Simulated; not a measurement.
# Dielectric function and optical constants of GaAs

Aim: the dielectric function of GaAs, and the optical constants that follow from it.

Method: DFT, PBE, plane-wave PAW, default files, scalar-relativistic, independent-particle optical response without local fields.

**Measured values to reproduce.**

“Evidence of valence band perturbations in GaAsN/GaAs(001): A combined variable-angle spectroscopic ellipsometry and modulated photoreflectance investigation” (2008, arxiv:0805.2212) reports for GaAs, zincblende, by variable-angle spectroscopic ellipsometry, parametric critical-point fit (semi-insulating GaAs(001) reference substrate with native oxide, 300 K): band gap (direct gap E0 at Gamma from ellipsometry) 1.412 ± 0.01 eV.

Most raw output is cut from this account.

## Step 1: Starting point

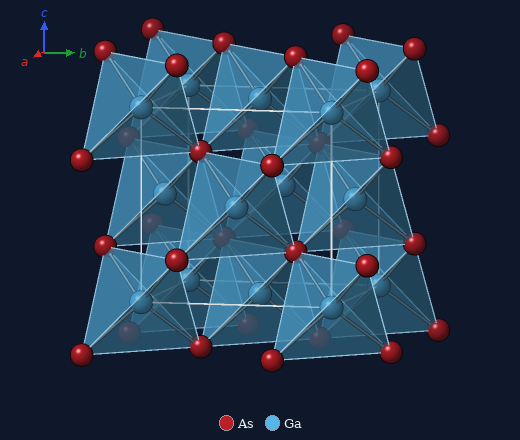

Start, viewed slightly off an axis; arsenic red, gallium blue. This picture shows the conventional cell, with its axes. Some periodic images of atoms are drawn too.

## Step 2: Ground state and bands

First the ground state: is it a metal or has it a gap?

This step: DFT, PBE, plane-wave PAW, default files, scalar-relativistic, ground state.

input.yaml reads:

```yaml
crystal:
  lattice:
    - [0.0, 2.82685, 2.82685]
    - [2.82685, 0.0, 2.82685]
    - [2.82685, 2.82685, 0.0]
  atoms:
    - { symbol: As, position: [0.75, 0.75, 0.75] }
    - { symbol: Ga, position: [0.0, 0.0, 0.0] }
kpoints:
  mp_grid: { grid: [7, 7, 7] }
  band_path:
    path:
      - [[0.0, 0.0, 0.0], [0.5, 0.0, 0.5], [0.5, 0.25, 0.75], [0.375, 0.375, 0.75], [0.0, 0.0, 0.0], [0.5, 0.5, 0.5], [0.625, 0.25, 0.625], [0.5, 0.25, 0.75], [0.5, 0.5, 0.5], [0.375, 0.375, 0.75]]
      - [[0.625, 0.25, 0.625], [0.5, 0.0, 0.5]]
    npoints: 7
scf:
  occupations: { method: fermi_dirac, width: 0.05 }
  n_extra_bands: 6
hamiltonian:
  xc: pbe
  pseudopotentials: { kind: paw }
output:
  forces: true
  stress: true
  populations: true
  write_bands: true
  write_density: true
  write_potential: true
  elf: true
  volumetric_format: npy
```

The run is started by

```console
$ dft run input.yaml --threads 4 --pin off --max-ram 8192MiB --backend cpu --events-out ev --progress --plain --runs-dir out
```

Wall time 1.9 s (4 threads of Arm Neoverse V1, shared host); peak memory 0.34 GiB.

Numbers from this step:

```
free energy                  : -8639.8282 eV
Fermi energy                 : 8.472 eV
gap by band count            : 0.5149 eV
electrons                    : 28
symmetry operations          : 24
pressure                     : 3.262 GPa
volume                       : 45.18 Å³
gap on the path              : 0.5149 eV
least direct gap on the path : 0.5149 eV
```

There is a gap, 0.51 eV on the path, so no carriers' term is needed. The cell is left with a pressure of 3.3 GPa, as it stands unrelaxed at this level.

Electronic bands along the path, in eV, zero at the Fermi level; v1 is the highest filled band, c1 the lowest empty one:

```csv
point,v4,v3,v2,v1,c1,c2,c3,c4
Γ,-13.01,-0.28,-0.28,-0.28,0.23,3.45,3.45,3.45
X,-10.51,-7.10,-2.96,-2.96,1.18,1.38,9.89,9.89
W,-10.45,-6.91,-3.82,-3.62,4.34,4.44,5.13,5.76
K,-10.55,-6.91,-4.14,-2.54,1.68,4.35,7.67,7.78
Γ,-13.01,-0.28,-0.28,-0.28,0.23,3.45,3.45,3.45
L,-11.25,-6.92,-1.43,-1.43,0.72,4.36,4.36,7.47
U,-10.55,-6.91,-4.14,-2.54,1.68,4.35,7.67,7.78
W,-10.45,-6.91,-3.82,-3.62,4.34,4.44,5.13,5.76
L,-11.25,-6.92,-1.43,-1.43,0.72,4.36,4.36,7.47
K,-10.55,-6.91,-4.14,-2.54,1.68,4.35,7.67,7.78
jump to U,-10.55,-6.91,-4.14,-2.54,1.68,4.35,7.67,7.78
X,-10.51,-7.10,-2.96,-2.96,1.18,1.38,9.89,9.89
```

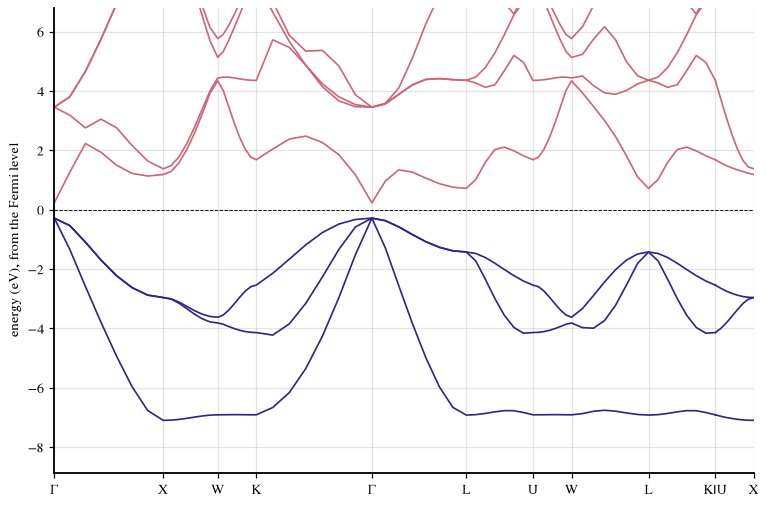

Electronic bands along the path; lines of filled and empty bands in two colours.

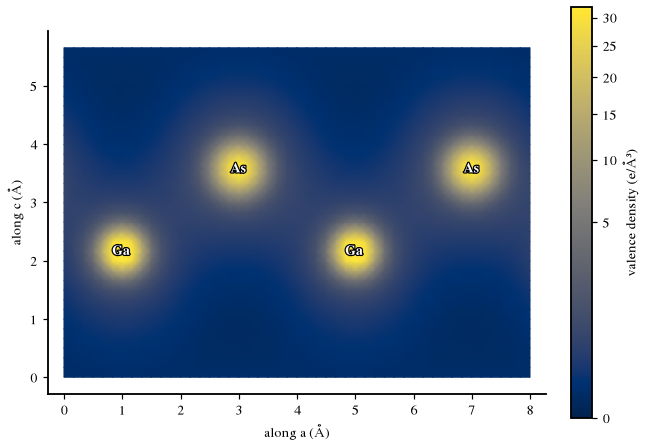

Valence density in the ac plane of a cell with a along [110], b along [-110] and c along [001] of the cube at fractional y = 0.000, with atoms of As and Ga within 0.2 Å of it. It is the smooth field of the valence electrons, not physical close to the nuclei. The map starts off the cell's origin, so that atoms lie inside it. The colour scale is stretched toward low values.

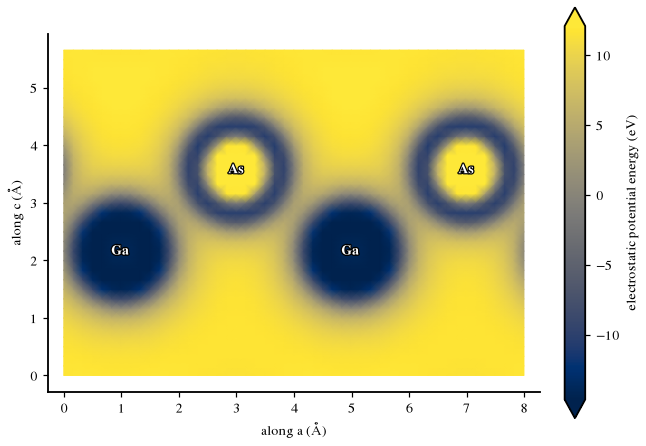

Electrostatic potential energy in the ac plane of a cell with a along [110], b along [-110] and c along [001] of the cube at fractional y = 0.000, with atoms of As and Ga within 0.2 Å of it. With pseudopotentials it is smooth inside the atoms' cores, unlike the true potential. The map starts off the cell's origin, so that atoms lie inside it.

## Step 3: Spectrum

With the density converged, the vertical transitions are summed over the zone.

This step: DFT, PBE, plane-wave PAW, default files, scalar-relativistic, independent-particle optical response without local fields.

input.yaml, the sections that differ from step 2:

```yaml
kpoints:
  mp_grid: { grid: [7, 7, 7] }
scf:
  occupations: { method: fixed }
output:
  optics:
    e_range: [0, 20]
    de: 0.05
    sigma: 0.1
    nscf_kmesh: { grid: [10, 10, 10] }
    bands: { spectra_wanted_up_to: 20 }
# crystal, hamiltonian: as in step 2
```

The job ended after 12 s (4 threads; peak memory 0.7 GiB; 44 s of CPU time).

This step gave:

* electronic dielectric constant ε∞, mean over x, y and z (by symmetry where fewer were run): 14.19
* absorption onset, first axis (α over 10⁴ cm⁻¹, or the direct gap if that lies higher): 0.6953 eV
* main peak of Im epsilon, first axis: 4.241 eV
* centre of weight of the strongest loss peak in the window: 15.76 eV
* photocurrent from vertical transitions in a film 500 nm thick on a perfect mirror (two passes), AM1.5G, no front reflection, all carriers collected: 58.83 mA/cm²
* least direct gap on the mesh: 0.5148 eV
* bands summed: 38
* spectra valid up to: 31.14 eV
* program's estimate of the k-sum error in Im epsilon: 0.3 %
* electrons in the f-sum: 10.37

The Im ε, any direction has structure finer than the step of the table below, so its rows give means over 1 eV, whole bins alone (the curve runs from 0 to 20 eV). Peaks (eV: height): 2.2: 17.2, 4.2: 38.5.

Im ε, any direction against photon energy; means over each step:

```csv
photon energy (eV),"Im ε, any direction"
1,1.53
2,8.73
3,11.6
4,22.9
5,12.2
6,8.37
7,3.96
8,2.41
9,1.96
10,1.23
11,0.869
12,0.560
13,0.442
14,0.355
15,0.273
16,0.243
17,0.251
18,0.199
19,0.230
```

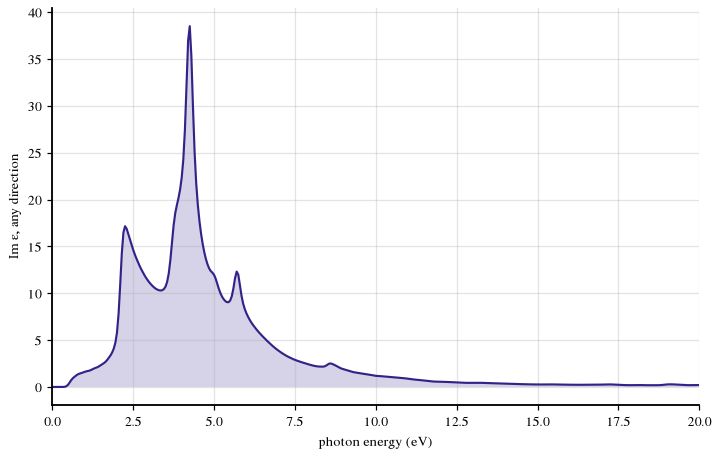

Im ε, any direction against photon energy.

Table of Re ε, any direction by photon energy:

| photon energy (eV) | Re ε, any direction |
| --- | --- |
| 0 | 14.2 |
| 1 | 15.4 |
| 2 | 23.1 |
| 3 | 10.2 |
| 4 | 15.0 |
| 5 | -5.86 |
| 6 | -6.68 |
| 7 | -4.71 |
| 8 | -3.02 |
| 9 | -2.50 |
| 10 | -1.79 |
| 11 | -1.36 |
| 12 | -0.877 |
| 13 | -0.508 |
| 14 | -0.313 |
| 15 | -0.0830 |
| 16 | 0.0753 |
| 17 | 0.228 |
| 18 | 0.309 |
| 19 | 0.435 |
| 20 | 0.454 |

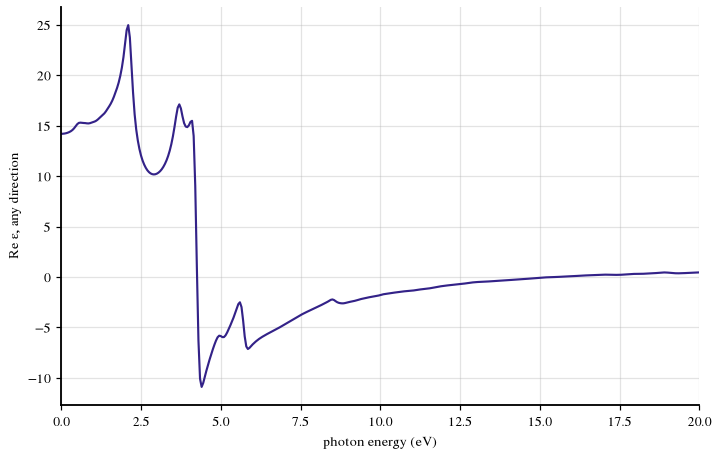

Re ε, any direction, plotted against photon energy.

Values under 1 per cm are given as 1. The absorption coefficient, any direction by photon energy:

```
photon energy (eV)  absorption coefficient, any direction (1/cm)
              0.00                                             1
              2.00                                         1.2e5
              4.00                                         9.9e5
              6.00                                         1.8e6
              8.00                                         1.5e6
             10.00                                         1.4e6
             12.00                                         1.2e6
             14.00                                         8.9e5
             16.00                                         4.9e5
             18.00                                         3.2e5
             20.00                                         3.0e5
```

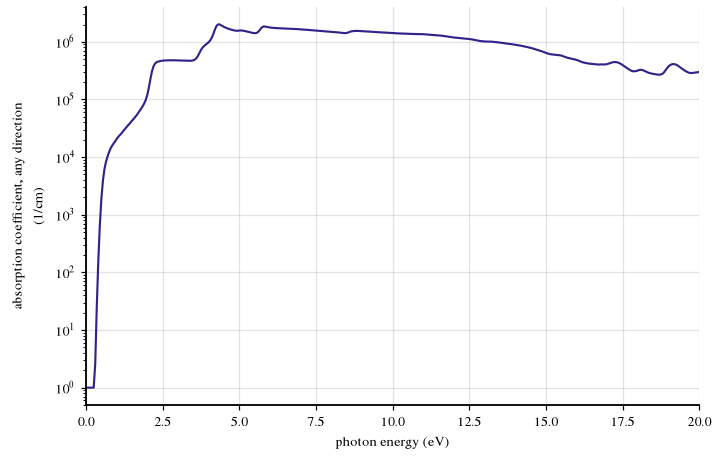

Absorption coefficient, any direction, plotted against photon energy.

The loss function −Im 1/ε at q → 0, any direction by energy loss; read off at these points:

| energy loss (eV) | loss function −Im 1/ε at q → 0, any direction |
| --- | --- |
| 0.0 | 0 |
| 1.0 | 0.00676 |
| 2.0 | 0.0102 |
| 3.0 | 0.0486 |
| 4.0 | 0.0308 |
| 5.0 | 0.0674 |
| 6.0 | 0.0738 |
| 7.0 | 0.104 |
| 8.0 | 0.160 |
| 9.0 | 0.193 |
| 10.0 | 0.257 |
| 11.0 | 0.336 |
| 12.0 | 0.515 |
| 13.0 | 0.976 |
| 14.0 | 1.59 |
| 15.0 | 3.47 |
| 15.6 | 3.89 |
| 16.0 | 3.75 |
| 17.0 | 2.18 |
| 18.0 | 1.48 |
| 19.0 | 1.03 |
| 19.3 | 1.28 |
| 20.0 | 0.825 |

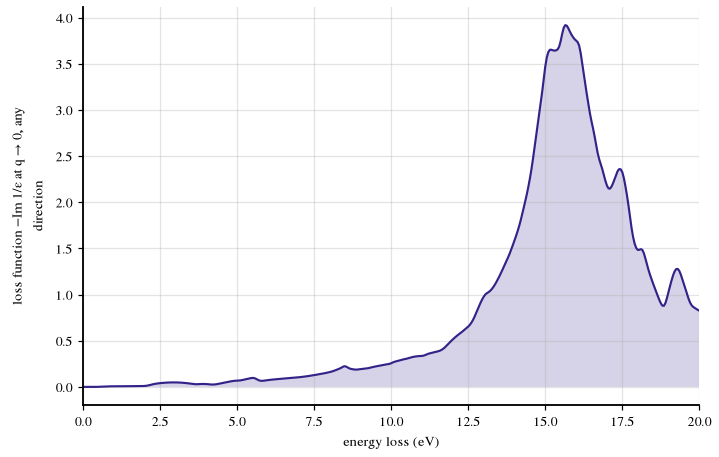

Loss function −Im 1/ε at q → 0, any direction against energy loss.

Table of refractive index n and extinction k by photon energy:

```
photon energy (eV)      n      k
                 0   3.77      0
                 1   3.92  0.205
                 2   4.85  0.598
                 3   3.56   1.57
                 4   4.58   2.44
                 5   1.93   3.10
                 6   1.35   2.92
                 7  0.830   2.32
                 8  0.631   1.85
                 9  0.564   1.68
                10  0.422   1.40
                11  0.358   1.22
                12  0.283  0.978
                13  0.291  0.770
                14  0.284  0.627
                15  0.310  0.423
                16  0.406  0.299
                17  0.534  0.239
                18  0.583  0.175
                19  0.688  0.196
                20  0.690  0.148
```

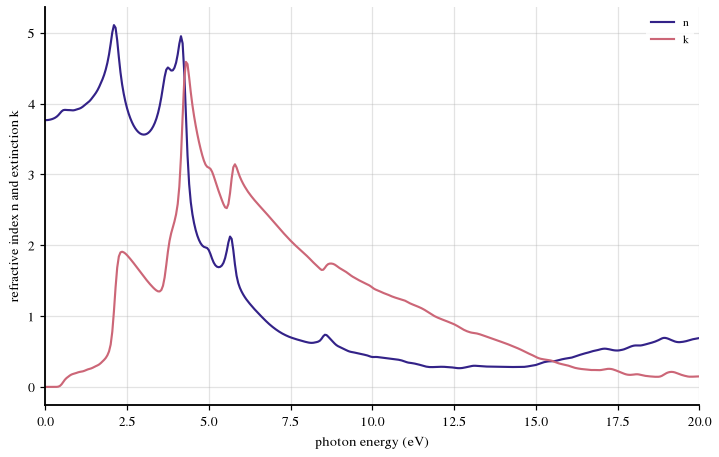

Refractive index n and extinction k against photon energy.

Optical constants at common wavelengths, from n + ik = √ε:

```
wavelength (nm)     n      k  R (%)     1/α
           1550  3.91  0.174   35.2  707 nm
            800  4.15  0.294   37.7  217 nm
            633  4.72  0.518   42.8   97 nm
            405  3.57  1.530   38.5   21 nm
            365  3.79  1.363   38.9   21 nm
            248  1.93  3.097   57.5  6.4 nm
            193  1.08  2.623   61.4  5.9 nm
```

Rows near the edge hang on the gap, which this functional as a rule makes too small, and phonon-assisted absorption is left out.

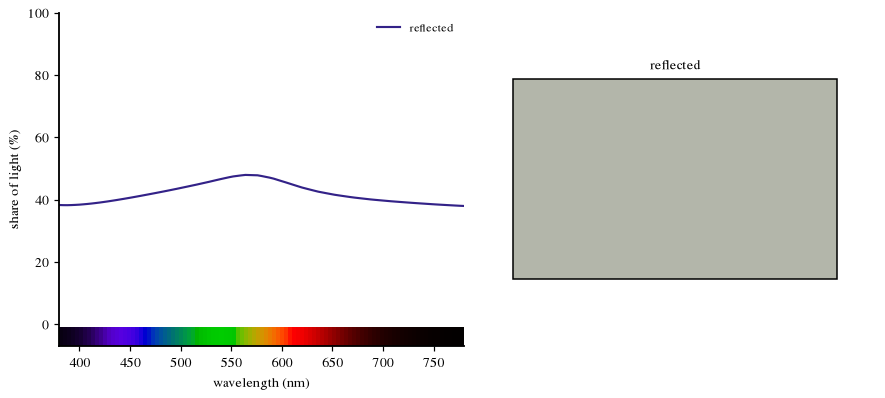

Light reflected across the visible range, with the colour that it makes of daylight (sRGB).

A polished face would reflect 46 % of daylight and look faintly yellow-green (CIE x = 0.319, y = 0.345 under D65).

The f-sum over the summed bands holds 10.4 of the cell's 28 electrons outside the frozen cores, 20 of which lie in bands more than 12 eV below the Fermi level, whose transitions come at higher energies. Up to 20 eV the strength has a mean oscillator energy of 4.3 eV, close to the main peak.

## Step 4: Summary of results

```yaml
gap_on_the_path: 0.515 eV
least_direct_gap_on_the_path: 0.515 eV
electronic_dielectric_constant_eps_infinity_mean_over_x_y_and_z_by_symmetry_where_fewer_were_run_independent_particles: 14.2
absorption_onset_first_axis_alpha_over_1e4_cm_minus1_or_the_direct_gap_if_that_lies_higher: 0.695 eV
main_peak_of_im_epsilon_first_axis: 4.24 eV
centre_of_weight_of_the_strongest_loss_peak_in_the_window_first_axis: 15.8 eV
photocurrent_from_vertical_transitions_in_a_film_500_nm_thick_on_a_perfect_mirror_two_passes_am1p5g_no_front_reflection_all_carriers_collected: 58.8 mA/cm²
```

In words: At this level (PBE, independent particles) GaAs has ε∞ = 14.2 and n = 3.91 at 1550 nm; absorption sets in near 0.7 eV, and Im ε peaks at 4.2 eV. The gap on the path is direct, 0.51 eV. The absorption coefficient passes 10⁴ cm⁻¹ at 0.70 eV, in the infrared, so it absorbs across the visible. The strongest loss structure up to 20 eV has its centre of weight at 15.8 eV; a free-electron gas of the 10.4 electrons in the f-sum would put its plasmon at 17.8 eV. Distinct maxima of Im ε, read by a parabola through the highest points, lie at 2.26 eV (17), 4.24 eV (39) and 5.71 eV (12). The f-sum over the summed bands holds 10.4 of the cell's 28 electrons outside the frozen cores, 20 of which lie in bands more than 12 eV below the Fermi level, whose transitions come at higher energies. Up to 20 eV the strength has a mean oscillator energy of 4.3 eV, close to the main peak. A polished face would reflect 46 % of daylight and look faintly yellow-green (CIE x = 0.319, y = 0.345 under D65). Excitons and phonon-assisted transitions are missing, and so are local fields; PBE gaps are as a rule too small, which pulls the onset down and ε∞ up. In the base run ε includes the program's bounded estimate of what the bands above those summed add.

Comparison with the measured values:

```
                  quantity  measured              PBE
band gap (direct gap) (eV)     1.412  0.51 (-0.90 eV)
```

Measured values from arxiv:0805.2212 (2008).

**Verdict.** The band gap is off by -0.90 eV: a clear miss. Local and semilocal functionals usually give gaps below the measured ones. Zero-point and thermal motion shift the measured gap. No cell relaxation is part of this session.

[Logs are printed without paths, hosts, clocks, repeated set-up lines and the standing remarks that a program may print on its own settings, such as how far it seeks lower states.]

[Hosts, paths, dates, database ids (printed as entryN), source tags and the programs' standing remarks are cut or masked in the printed files.]
